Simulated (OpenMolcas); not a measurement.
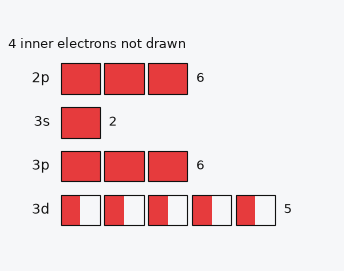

Figure 1. The outer shells of the leading configuration of the lowest level: a box for each of the 2l + 1 orbitals, shaded by the share of the shell that is filled, with the electron count at the right.

Multiconfigurational calculation for Mn²⁺ (part 1 of 2)

System: Mn²⁺, among 6 point charges of −1.43 e at 1.72 Å, trigonal prism (D3h), axial distortion 1.04, whose field is part of the energies.
Method: state-averaged CASSCF, active space 5 electrons in the shell 3d, basis ANO-RCC-VTZP, DKH2 scalar Hamiltonian, spin-orbit coupling by RASSI with atomic mean-field integrals (OpenMolcas).

### Log (extracts)
```
--- SEWARD ---
Basis set label: MN.ANO-RCC...6S5P3D2F1G.

      Electronic valence basis set:
      ------------------
      Associated Effective Charge  25.000000 au
      Associated Actual Charge     25.000000 au
      Nuclear Model: Point charge

      Shell  nPrim  nBasis  Cartesian Spherical Contaminant
         s      21       6        X
         p      15       5        X
         d      10       3                 X
         f       6       2                 X
         g       4       1                 X
                  Relativistic Douglas-Kroll-Hess integrals:
                    - DKH order of Hamiltonian: 2
                    - DKH order of Properties : 0
                  Atomic mean-field integrals
--- RASSCF ---
Wave function specifications:
      -----------------------------

      Number of closed shell electrons          18
      Number of electrons in active shells       5
      Max number of holes in RAS1 space          0
      Max nr of electrons in RAS3 space          0
      Number of inactive orbitals                9
      Number of active orbitals                  5
      Number of secondary orbitals              45
      Spin quantum number                      2.5
      State symmetry                             1
Orbital specifications:
      -----------------------

      Symmetry species                           1
                                                 a
      Frozen orbitals                            0
      Inactive orbitals                          9
      Active orbitals                            5
      RAS1 orbitals                              0
      RAS2 orbitals                              5
      RAS3 orbitals                              0
      Secondary orbitals                        45
      Deleted orbitals                           0
      Number of basis functions                 59
      Number of CSFs                             1
      Number of root(s) required                 1
      Iter CI   SX   CI       RASSCF       Energy    max ROT     max BLB   max BLB  Level Ln srch  Step   QN
          iter iter root      energy       change     param      element    value   shift minimum  type update
 Nr of preliminary CI iterations:   1
      Total energies have been shifted. Add                -1000.00 au
        1   1   15    1  -161.87969766    0.00E+00  -1.27E-01*  13  30 1  1.02E-01*  0.00   0.00    SX    NO
        2   1   17    1  -161.88702918   -7.33E-03*  1.77E-01*   8  22 1  1.14E-01*  0.00   0.00    SX    NO
        3   1   15    1  -161.84941728    3.76E-02* -1.85E-01*   9  23 1 -1.55E-01*  0.00   0.00    SX    NO
        4   1   18    1  -161.87121306   -2.18E-02* -2.36E-01*   8  22 1  1.78E-01*  0.00   0.00    SX    NO
        5   1   14    1  -161.79496231    7.63E-02*  7.40E-02    7  21 1 -2.33E-01*  0.00   0.36    LS   YES
        6   1   15    1  -161.87274718   -7.78E-02*  1.04E-01*   7  21 1 -9.42E-02*  0.00   2.04    QN   YES
        7   1   15    1  -161.90027181   -2.75E-02*  1.14E-02   12  34 1 -8.88E-03*  0.00   0.95    QN   YES
        8   1   14    1  -161.90045765   -1.86E-04*  4.74E-03   12  29 1  2.54E-03*  0.00   0.69    QN   YES
        9   1   14    1  -161.90051772   -6.01E-05* -8.51E-04    9  23 1  1.35E-03*  0.00   0.98    QN   YES
       10   1   13    1  -161.90051908   -1.36E-06* -5.58E-04   12  29 1  2.71E-04*  0.00   0.73    QN   YES
       11   1    9    1  -161.90051939   -3.13E-07* -1.05E-04   12  34 1 -1.10E-04*  0.00   0.93    QN   YES
       12   1    9    1  -161.90051940   -1.19E-08* -1.95E-05    8  22 1  3.12E-05   0.00   0.82    QN   YES
       13   1    7    1  -161.90051940   -9.79E-10   3.58E-06   12  34 1 -2.23E-06   0.00   0.98    QN   YES
      Convergence after 13 iterations
       14   1    7    1  -161.90051940   -1.39E-11   3.58E-06   10  32 1 -1.41E-06   0.00   0.98    QN   YES
      Natural orbitals and occupation numbers for root  1
      sym 1:   1.000000   1.000000   1.000000   1.000000   1.000000
::    RASSCF root number  1 Total energy:  -1161.90051940
--- RASSCF ---
Wave function specifications:
      -----------------------------

      Number of closed shell electrons          18
      Number of electrons in active shells       5
      Max number of holes in RAS1 space          0
      Max nr of electrons in RAS3 space          0
      Number of inactive orbitals                9
      Number of active orbitals                  5
      Number of secondary orbitals              45
      Spin quantum number                      1.5
      State symmetry                             1
Orbital specifications:
      -----------------------

      Symmetry species                           1
                                                 a
      Frozen orbitals                            0
      Inactive orbitals                          9
      Active orbitals                            5
      RAS1 orbitals                              0
      RAS2 orbitals                              5
      RAS3 orbitals                              0
      Secondary orbitals                        45
      Deleted orbitals                           0
      Number of basis functions                 59
      Number of CSFs                            24
      Number of root(s) required                24
      Iter CI   SX   CI       RASSCF       Energy    max ROT     max BLB   max BLB  Level Ln srch  Step   QN
          iter iter root      energy       change     param      element    value   shift minimum  type update
 Nr of preliminary CI iterations:   1
      Total energies have been shifted. Add                -1000.00 au
        1   1    9    0  -161.71719300    0.00E+00  -6.81E-02   11  28 1 -2.24E-02*  0.00   0.00    SX    NO
        2   1   15    0  -161.71466774    2.53E-03*  8.14E-02    7  22 1 -5.24E-02*  0.00   0.00    SX    NO
        3   1   16    0  -161.71275755    1.91E-03* -1.25E-01*   7  22 1  6.84E-02*  0.00   0.00    SX    NO
        4   1   15    0  -161.69789559    1.49E-02* -1.43E-01*   8  21 1 -1.08E-01*  0.00   0.00    SX    NO
        5   1   17    0  -161.69999252   -2.10E-03* -1.10E-01*   7  22 1  1.34E-01*  0.00   0.50    SX   YES
        6   1   15    0  -161.71418249   -1.42E-02* -2.27E-02    8  21 1 -3.70E-02*  0.00   0.68    QN   YES
        7   1   15    0  -161.71803279   -3.85E-03* -4.42E-02    7  22 1 -2.23E-02*  0.00   2.12    SX   YES
        8   1   15    0  -161.71831366   -2.81E-04* -4.10E-02    8  21 1  2.95E-02*  0.00   0.52    SX   YES
        9   1   15    0  -161.71784679    4.67E-04* -3.18E-02    7  22 1 -3.01E-02*  0.00   0.47    SX   YES
       10   1   15    0  -161.71923726   -1.39E-03*  9.86E-03    8  21 1  1.55E-02*  0.00   0.70    QN   YES
       11   1   13    0  -161.71953379   -2.97E-04*  1.74E-03   12  29 1  1.24E-03*  0.00   0.89    QN   YES
       12   1   11    0  -161.71953971   -5.92E-06* -9.72E-05    9  23 1 -2.53E-04*  0.00   1.05    QN   YES
       13   1   10    0  -161.71953981   -9.23E-08*  2.99E-05    9  23 1  8.95E-05   0.00   0.82    QN   YES
       14   1    6    0  -161.71953981   -6.35E-09   2.10E-06    8  21 1  5.04E-06   0.00   1.02    QN   YES
      Convergence after 14 iterations
       15   1    6    0  -161.71953981   -3.57E-11   2.10E-06   12  34 1 -9.06E-07   0.00   1.02    QN   YES
      Natural orbitals and occupation numbers for root  1
      sym 1:   0.862538   1.137462   1.785464   0.997281   0.217255
      Natural orbitals and occupation numbers for root  2
      sym 1:   1.137463   0.217256   1.785462   0.997281   0.862537
      Natural orbitals and occupation numbers for root  3
      sym 1:   1.272432   0.727568   1.000000   0.727568   1.272432
::    RASSCF root number  1 Total energy:  -1161.77421112
::    RASSCF root number  2 Total energy:  -1161.77421109
::    RASSCF root number  3 Total energy:  -1161.76522749
::    RASSCF root number  4 Total energy:  -1161.76522749
::    RASSCF root number  5 Total energy:  -1161.75954427
::    RASSCF root number  6 Total energy:  -1161.75954427
::    RASSCF root number  7 Total energy:  -1161.75887162
::    RASSCF root number  8 Total energy:  -1161.75756835
::    RASSCF root number  9 Total energy:  -1161.75756835
::    RASSCF root number 10 Total energy:  -1161.73724726
::    RASSCF root number 11 Total energy:  -1161.73689194
::    RASSCF root number 12 Total energy:  -1161.73689193
::    RASSCF root number 13 Total energy:  -1161.72550516
::    RASSCF root number 14 Total energy:  -1161.72305375
::    RASSCF root number 15 Total energy:  -1161.72305375
::    RASSCF root number 16 Total energy:  -1161.71310392
::    RASSCF root number 17 Total energy:  -1161.71310390
::    RASSCF root number 18 Total energy:  -1161.66880084
::    RASSCF root number 19 Total energy:  -1161.66880083
::    RASSCF root number 20 Total energy:  -1161.65499010
::    RASSCF root number 21 Total energy:  -1161.64955759
::    RASSCF root number 22 Total energy:  -1161.64955759
::    RASSCF root number 23 Total energy:  -1161.64821145
::    RASSCF root number 24 Total energy:  -1161.64821143
--- RASSCF ---
Wave function specifications:
      -----------------------------

      Number of closed shell electrons          18
      Number of electrons in active shells       5
      Max number of holes in RAS1 space          0
      Max nr of electrons in RAS3 space          0
      Number of inactive orbitals                9
      Number of active orbitals                  5
      Number of secondary orbitals              45
      Spin quantum number                      0.5
      State symmetry                             1
Orbital specifications:
      -----------------------

      Symmetry species                           1
                                                 a
      Frozen orbitals                            0
      Inactive orbitals                          9
      Active orbitals                            5
      RAS1 orbitals                              0
      RAS2 orbitals                              5
      RAS3 orbitals                              0
      Secondary orbitals                        45
      Deleted orbitals                           0
      Number of basis functions                 59
      Number of CSFs                            75
      Number of root(s) required                75
      Iter CI   SX   CI       RASSCF       Energy    max ROT     max BLB   max BLB  Level Ln srch  Step   QN
          iter iter root      energy       change     param      element    value   shift minimum  type update
 Nr of preliminary CI iterations:   1
      Total energies have been shifted. Add                -1000.00 au
        1   1   12    0  -161.61239545    0.00E+00  -3.24E-02   10  27 1 -1.29E-02*  0.00   0.00    SX    NO
        2   1   15    0  -161.61177157    6.24E-04*  3.98E-02    8  21 1 -3.11E-02*  0.00   0.00    SX    NO
        3   1   16    0  -161.61076793    1.00E-03*  5.85E-02    7  22 1  4.16E-02*  0.00   0.00    SX    NO
        4   1   15    0  -161.60673095    4.04E-03*  7.57E-02    7  22 1 -6.32E-02*  0.00   0.00    SX    NO
        5   1   19    0  -161.60452545    2.21E-03*  5.62E-02    7  22 1  8.38E-02*  0.00   0.45    SX   YES
        6   1   15    0  -161.61219027   -7.66E-03*  1.06E-02    8  21 1 -1.86E-02*  0.00   0.75    QN   YES
        7   1   14    0  -161.61314437   -9.54E-04*  1.26E-02    7  22 1 -7.51E-03*  0.00   1.57    SX   YES
        8   1   15    0  -161.61307150    7.29E-05* -1.10E-02    8  21 1  1.22E-02*  0.00   0.45    SX   YES
        9   1   15    0  -161.61319892   -1.27E-04* -3.98E-03    7  22 1 -7.53E-03*  0.00   0.61    QN   YES
       10   1   13    0  -161.61329112   -9.22E-05* -4.33E-04    8  21 1 -3.78E-04*  0.00   1.08    QN   YES
       11   1    9    0  -161.61329170   -5.84E-07*  4.52E-05   12  34 1 -3.91E-05   0.00   0.94    QN   YES
       12   1    7    0  -161.61329171   -6.17E-09  -4.78E-06    9  23 1  1.70E-05   0.00   0.88    QN   YES
      Convergence after 12 iterations
       13   1    7    0  -161.61329171   -2.28E-10  -4.78E-06   12  29 1  7.69E-07   0.00   0.88    QN   YES
      Natural orbitals and occupation numbers for root  1
      sym 1:   0.957063   0.237289   1.846187   1.722173   0.237288
      Natural orbitals and occupation numbers for root  2
      sym 1:   1.722173   0.237289   1.846187   0.957063   0.237288
      Natural orbitals and occupation numbers for root  3
      sym 1:   1.181023   0.596389   1.445181   1.181023   0.596384
::    RASSCF root number  1 Total energy:  -1161.71857019
::    RASSCF root number  2 Total energy:  -1161.71857018
::    RASSCF root number  3 Total energy:  -1161.71155731
::    RASSCF root number  4 Total energy:  -1161.71155731
::    RASSCF root number  5 Total energy:  -1161.70787019
::    RASSCF root number  6 Total energy:  -1161.70787019
::    RASSCF root number  7 Total energy:  -1161.70641910
::    RASSCF root number  8 Total energy:  -1161.70641909
::    RASSCF root number  9 Total energy:  -1161.69994137
::    RASSCF root number 10 Total energy:  -1161.69984060
::    RASSCF root number 11 Total energy:  -1161.69984060
::    RASSCF root number 12 Total energy:  -1161.69593633
::    RASSCF root number 13 Total energy:  -1161.69593633
::    RASSCF root number 14 Total energy:  -1161.69054874
::    RASSCF root number 15 Total energy:  -1161.69054872
::    RASSCF root number 16 Total energy:  -1161.68094127
::    RASSCF root number 17 Total energy:  -1161.68094127
::    RASSCF root number 18 Total energy:  -1161.67943477
::    RASSCF root number 19 Total energy:  -1161.67943477
::    RASSCF root number 20 Total energy:  -1161.66957401
::    RASSCF root number 21 Total energy:  -1161.66957401
::    RASSCF root number 22 Total energy:  -1161.66936813
::    RASSCF root number 23 Total energy:  -1161.66827626
::    RASSCF root number 24 Total energy:  -1161.66027559
::    RASSCF root number 25 Total energy:  -1161.66027559
::    RASSCF root number 26 Total energy:  -1161.65495170
::    RASSCF root number 27 Total energy:  -1161.65408151
::    RASSCF root number 28 Total energy:  -1161.65394173
::    RASSCF root number 29 Total energy:  -1161.65394173
::    RASSCF root number 30 Total energy:  -1161.65230018
```

(Continued in part 2.) Outcome of the run: converged.

Time and hardware: the OpenMolcas run behind this took 25 s on one thread of Arm Neoverse V2. Command: `OMP_NUM_THREADS=1 MOLCAS_MEM=1689 MOLCAS_PROJECT=a pymolcas a.inp > a.log`. The host was shared, so the time is rough.
